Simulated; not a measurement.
**Sc: geometry relaxation**

Sc (Fm-3m, 1 atom in the cell), computed with DFT r2SCAN, scalar-relativistic, plane waves, PAW, no spin polarisation.

The structure derives from an entry of the Crystallography Open Database. Figures and captions count atoms from 1; the log counts them from 0 in places.

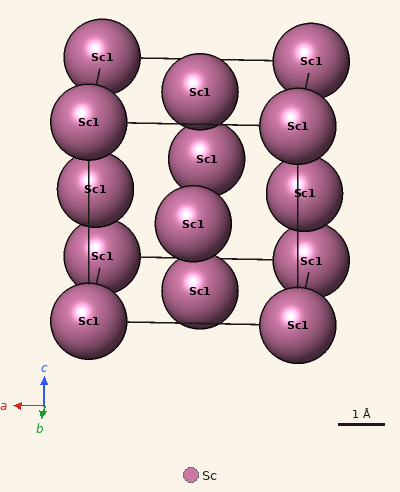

*The starting structure (spheres-only view of the cell 4 times as large as that of the calculation, set on its symmetry axes, seen at an oblique angle; atoms are numbered from 1 in the order of the input). An atom can appear more than once, as a periodic image.*

Input:
```yaml
crystal:
  lattice:
    - [0.0, 2.3243077986, 2.3243077986]
    - [2.3243077986, 0.0, 2.3243077986]
    - [2.3243077986, 2.3243077986, 0.0]
  atoms:
    - { symbol: Sc, position: [0.0, 0.0, 0.0] }
basis:
  ecutwfc: 500
kpoints:
  mp_grid: { grid: [14, 14, 14] }
hamiltonian:
  xc: r2scan
scf:
  occupations: { method: gaussian, width: 0.1 }
output:
  forces: true
  stress: true
  eigenvalues: true
  write_density: true
  write_potential: true
  elf: true
  volumetric_format: npy
relax:
  adjacent_minimum: "off"
  f_tol: 0.02
  max_steps: 70
  cell: { stress_tol: 0.1 }
```

Launch command:
```bash
dft run input.yaml --threads 2 --pin off --max-ram 5120MiB --backend cpu --events-out ev --progress --plain --runs-dir out
```

The program's output:
```
Engine: dft, x86_64-unknown-linux-gnu
Pseudopotentials: kind: paw
Pseudopotential: Sc, paw, valence charge 11, recommended cutoff 500 eV (meta_gga), Sc.paw
Functional definition: r2SCAN
  parameter k0 = 0.174
  parameter k1 = 0.065
  parameter a1 = 4.9479
  exchange = r2scan_x(k0 = k0, k1 = k1, a1 = a1)
  correlation = r2scan_c
Crystal: 1 atoms, lattice volume = 25.114 Å³
Basis set: ecut = 500 eV, 609 PW (Γ), exchange–correlation on 96×96×96 points (64 copies of the dense FFT grid, shifted against one another)
Bands: 10, of which v1, the nominal top of the filled ones, is band 6 counted from 1 (5 counted from 0)
Symmetry: 48 space group operations
Space group: Fm-3m (ITA 225), of the structure as read, at distance tolerance 2.9e-5 Å
k-points: 104 of 2744
Non-local potential: Sc, projectors of the file, l = 0: 3, l = 1: 2, l = 2: 3, l = 3: 1
PAW form: soft (Blöchl's): semilocal exchange-correlation on the pseudo side does not see the compensation charge
PAW frozen core: Sc, regenerated for the run's functional (the file was generated under x = pbe(κ = 0.804, μ = 0.2195149727645171), c = pbe(β = 0.06672455060314922))
PAW one-centre angular grid: Sc, 590 points (default); XC on 160 Gauss nodes
Initial density: superposition of atomic densities (neutral atoms: chi_scale 0, normalization atom), corrected by the library's trained network
Initial wavefunctions: pseudopotential atomic-orbital guess
Functional: x = r2scan, c = r2scan; τ floored in thin density (d = 2e-4 eV/Å³)
SCF iter   1: F=—  HF=-2140.507124 eV  |F-HF|=—  |Δ(HF+E_count)|=         —  Δρ=1.10e-2  dr2=3.17e-2  dr2_τ=2.31e-3  ethr=1.77e-3  ⟨swp⟩=4.2  Hψ=5580  notcnv=0
preconditioner: auto → none  [metal: Δε(μ)=0.020 eV  Ē_g=4.239 eV  σ=0.100 eV  W_gap=0.11  n_scr=8 (ndim 8)  ℏωp=12.8 eV  f_vac=0.000  D(μ)=1.82/eV (n_scr^D=14)  sad-step TF]
SCF iter   2: F=—  HF=-2140.518748 eV  |F-HF|=—  |Δ(HF+E_count)|=   1.16e-2  Δρ=4.76e-3  dr2=6.96e-3  dr2_τ=2.11e-4  ethr=2.89e-4  ⟨swp⟩=3.0  Hψ=2695  notcnv=0  defer=25
SCF iter   3: F=—  HF=-2140.517243 eV  |F-HF|=—  |Δ(HF+E_count)|=   1.51e-3  Δρ=7.41e-4  dr2=7.09e-5  dr2_τ=2.65e-5  ethr=6.33e-5  ⟨swp⟩=3.0  Hψ=2006  notcnv=0  defer=25
SCF iter   4: F=—  HF=-2140.517326 eV  |F-HF|=—  |Δ(HF+E_count)|=   8.30e-5  Δρ=1.99e-4  dr2=5.01e-6  dr2_τ=5.67e-7  ethr=6.45e-7  ⟨swp⟩=2.0  Hψ=1474  notcnv=0  defer=25
iter 5 did not close the SCF: its close was put off for the readings that it lacked (scf_convergence_deferred on its scf_iter line)
SCF iter   5: F=-2140.517333 eV  HF=-2140.517333 eV  |F-HF|=4.24e-8  |Δ(HF+E_count)|=   7.04e-6  Δρ=1.75e-5  dr2=2.80e-8  dr2_τ=7.48e-9  ethr=4.55e-8  ⟨swp⟩=3.0  Hψ=1559  notcnv=0  defer=25
SCF iter   6: F=-2140.517333 eV  HF=-2140.517333 eV  |F-HF|=3.07e-10  |Δ(HF+E_count)|=   4.82e-8  Δρ=1.62e-6  dr2=8.45e-10  dr2_τ=7.28e-11  ethr=2.55e-10  ⟨swp⟩=5.2  Hψ=4988  notcnv=0
SCF 1 converged in 6 iterations: F = -2140.517333 eV  dr2 = 8.45e-10
  greatest PAW one-centre occupation: 0.998 electrons in one spin orbital (limit 2), on the Sc atom at site 0 (counted from 0), in its partial waves of l = 0
relax step   1: F+E_penalty+E_count = -2140.51733269 eV  Δ(F+E_penalty+E_count) = +0.000e0 eV  max|allowed force component| = 0.000e0 eV/Å  Δτ_max = 0.0000 Å  P = -0.034 GPa  Ω = 25.114 Å³  (6 SCF iters, dr2 threshold 1.00e-7 eV, accepted)
Initial density: handed on by an earlier stage of this run
Initial wavefunctions: pseudopotential atomic-orbital guess (no wavefunctions were taken with the density)
iter 1 solved again at ethr=2.06e-9 eV; its pass at ethr=3.10e-3 eV (dr2=2.26e-7 eV) is discarded
SCF iter   1: F=—  HF=-2140.517333 eV  |F-HF|=—  |Δ(HF+E_count)|=         —  Δρ=1.60e-6  dr2=8.24e-10  dr2_τ=7.38e-11  ethr=2.06e-9  ⟨swp⟩=3.0  Hψ=8634  notcnv=0
preconditioner: auto → none  [metal: Δε(μ)=0.018 eV  Ē_g=4.114 eV  σ=0.100 eV  W_gap=0.10  n_scr=8 (ndim 8)  ℏωp=12.8 eV  f_vac=0.000  D(μ)=1.92/eV (n_scr^D=14)]
SCF iter   2: F=-2140.517333 eV  HF=-2140.517333 eV  |F-HF|=7.28e-12  |Δ(HF+E_count)|=  2.73e-12  Δρ=3.73e-7  dr2=1.62e-11  dr2_τ=1.04e-11  ethr=1.00e-12  ⟨swp⟩=4.1  Hψ=4628  notcnv=0
SCF 2 converged in 2 iterations: F = -2140.517333 eV  dr2 = 1.62e-11
relax step   2: F+E_penalty+E_count = -2140.51733269 eV  Δ(F+E_penalty+E_count) = -3.593e-10 eV  max|allowed force component| = 0.000e0 eV/Å  Δτ_max = 0.0000 Å  P = -0.034 GPa  Ω = 25.114 Å³  stress off target by 3.36e-2 GPa  SCF on the basis re-selected at this cell (its energy is not comparable with the rows above)  (2 SCF iters)
```

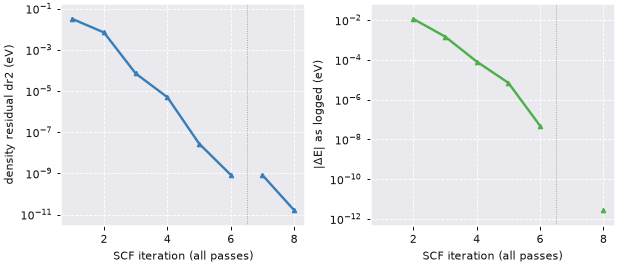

*Convergence of the self-consistent field: density residual dr2 and size of the energy change against the SCF iteration. The dotted lines part the SCF passes of the relaxation: geometry steps, rejected trials and re-solves on a re-selected basis.*

The passes take 6 and 2 iterations.

```
basis re-selected at this cell: Δ(F+E_penalty+E_count) = -3.593e-10 eV, ΔP = -0.000 GPa vs the last step (what re-selecting the basis moved, of the pressure what is left beyond the Pulay correction that the steps carried, after the strain that the cell walked since its last selection, with what the two solves' SCF thresholds leave and, on support functions, any second-order correction that the steps lacked; it is no measure of the basis error at this ecutwfc). This SCF's stress stands 3.36e-2 GPa from its target on what of the cell is left free (relax.cell.stress_tol is 1.00e-1 GPa) and its largest allowed force component is 0.00e0 eV/Å (relax.f_tol is 2.00e-2 eV/Å): within both
SCF converged after 2 iterations
Free energy (F): -2140.517333 eV
Harris-Foulkes:  -2140.517333 eV  (|F-HF|=7.28e-12)
Internal energy: -2140.507726 eV  (E = F + TS)
E sigma→0 (E₀):  -2140.512529 eV
Entropy (-TS):   -0.009607 eV (-9.607 meV/atom)
Fermi energy:    9.119116 eV
--- Per-component energies (eV) ---
  E_band       = -182.458961
  E_kinetic    = 259.798385
  E_local      = -846.934204  (includes V_loc(G=0)·N_el)
  E_nonlocal   = 81.837455
  E_hartree    = 287.902220
  E_xc         = -99.739325
  E_vxc        = -140.987855  (∫ρ·V_xc dr)
  E_paw        = -963.903012  (= ΣΔE_a)
  E_vpaw       = -121.294295  (= ΣTr[D̂ρ^β])
  E_aug_tail   = 0.000005  (compensation charges beyond the density's cutoff)
  E_vtau       = 9.317128  (kinetic-family band-sum trace: ∫τ·v_τ [+ j·A + Jᵃ·Aᵃ] dr)
  E_ewald      = -859.230757
  E_core_change = -0.238492  (= ΣΔE_core)
  E_smearing   = -0.009607  (= −TS)
  E_closure    = 0.000000  (closes the sum)
  Σ components = -2140.517333   (vs F -2140.517333, Δ=0.00e0)
--- Forces (eV/Å), atoms counted from 1 ---
  atom   1  Sc    -0.00000000    -0.00000000    -0.00000000
  max |Σ_I F_I| component: 4.73e-30 eV/Å
--- Stress (GPa, compression-positive) ---
       -0.033569       0.000000      -0.000000
       -0.000000      -0.033569      -0.000000
        0.000000       0.000000      -0.033569
  P = ⅓ Tr σ = -0.0336 GPa (-0.336 kbar)
--- Band table (eV; the first three rows and the last of 104) ---
  k-point 0: bands = ["-42.5222", "-19.9448", "-19.9448", "-19.9448", "3.6068", "10.8899", "10.8899", "10.8899", "12.3079", "12.3079"]
  k-point 1: bands = ["-42.5195", "-19.9644", "-19.9474", "-19.9474", "3.7399", "10.7861", "10.9380", "10.9380", "12.2728", "12.2728"]
  k-point 2: bands = ["-42.5117", "-20.0187", "-19.9543", "-19.9543", "4.1285", "10.5109", "11.0488", "11.0488", "12.2109", "12.2109"]
  k-point 103: bands = ["-42.4472", "-20.2168", "-20.1673", "-20.0845", "8.4055", "9.1426", "9.5815", "11.8904", "13.4017", "15.6041"]
--- Relaxed structure (1 steps of the walk, 1 accepted, 1 SCFs on fresh bases) ---
  F+E_penalty+E_count = -2140.51733269 eV   max|allowed force component| = 0.000e0 eV/Å   (the final SCF, on the basis selected at the relaxed cell)
  cell:  # Å, volume = 25.1137 Å³
    - [0.0, 2.3243077986, 2.3243077986]
    - [2.3243077986, 0.0, 2.3243077986]
    - [2.3243077986, 2.3243077986, 0.0]
  atoms:
    - { symbol: Sc, position: [0.0, 0.0, 0.0] }
```

Trajectory as extended XYZ (Å, eV, eV/Å), 2 frames, from step=1 to step=2:
```
1
Lattice="0.0000 2.3243 2.3243 2.3243 0.0000 2.3243 2.3243 2.3243 0.0000" Properties=species:S:1:pos:R:3:forces:R:3 step=1 energy=-2140.51733 pressure_GPa=-0.03
Sc    0.0000    0.0000    0.0000    0.0000   0.0000   0.0000
1
Lattice="0.0000 2.3243 2.3243 2.3243 0.0000 2.3243 2.3243 2.3243 0.0000" Properties=species:S:1:pos:R:3:forces:R:3 step=2 energy=-2140.51733 pressure_GPa=-0.03
Sc    0.0000    0.0000    0.0000    0.0000   0.0000   0.0000
```

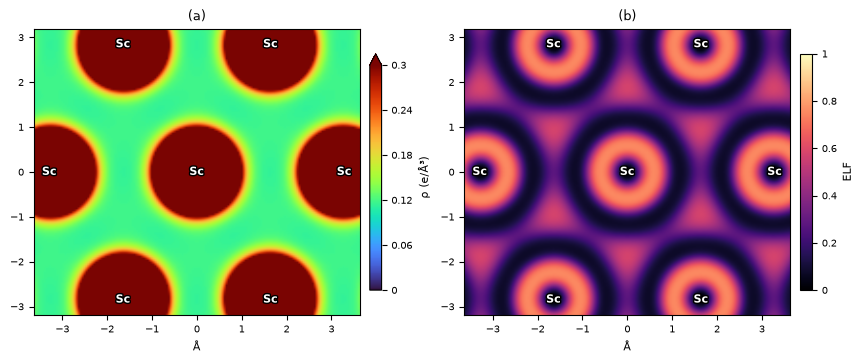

*(a) valence charge density (pseudo); (b) electron localisation function on the (111) plane of the conventional cell.*

The section cuts through Sc sites. Sc–Sc (3.29 Å): ρ is about 0.11 e/Å³ halfway; the ELF is about 0.30 at the midpoint; no localised pair between them. Away from the nuclei the density in this plane falls to 0.11 e/Å³ at its lowest. The strong features right at Sc lie inside the PAW spheres (semicore, d or f shells) and say nothing about bonding. In a PAW calculation such maps are meaningful between the atoms, not at the nuclei.

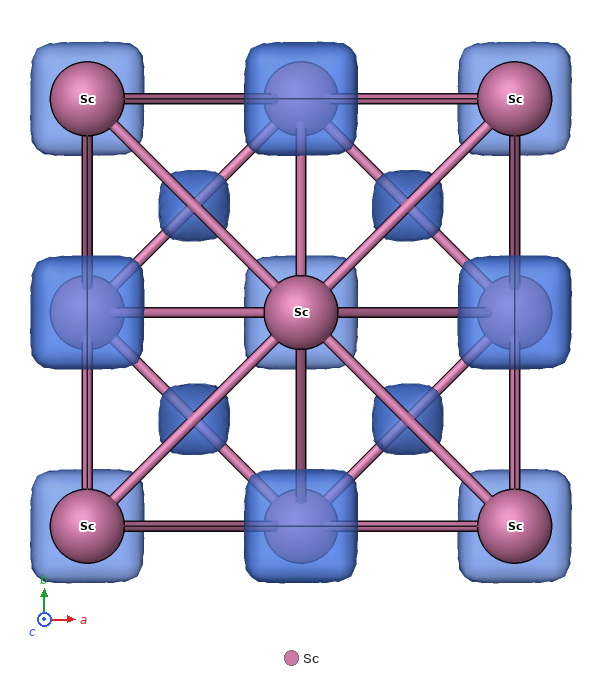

*Isosurface of the electron localisation function at 0.6 (blue), seen along the c axis. Core shells and regions of very low density are left out. Sticks mark near contacts. The outline is the cell set on symmetry axes.*

Along the contacts the grid gives the following. Sc–Sc (3.29 Å): the ELF is about 0.30 at the midpoint; no localised pair between them.

Results in brief:

```csv
quantity,value
outcome,converged
space group (tolerance 0.01 Å),Fm-3m (225)
electrons treated,11
free energy,−2140.5173 eV
Fermi energy,9.119 eV
gap on the k-point mesh,none (metallic)
pressure,−0.03 GPa
final volume,25.11 Å³
largest force (length of the vector) at the end,under 0.001 eV/Å
final cell,"a = 3.287 Å, b = 3.287 Å, c = 3.287 Å, α = 60.00°, β = 60.00°, γ = 60.00°"
hardware,"2 threads of Intel Xeon @ 2.50GHz (Skylake/Cascade Lake), 189 GiB of memory available, shared host"
wall time,10 s (CPU time 17 s)
peak memory,0.41 GiB
```
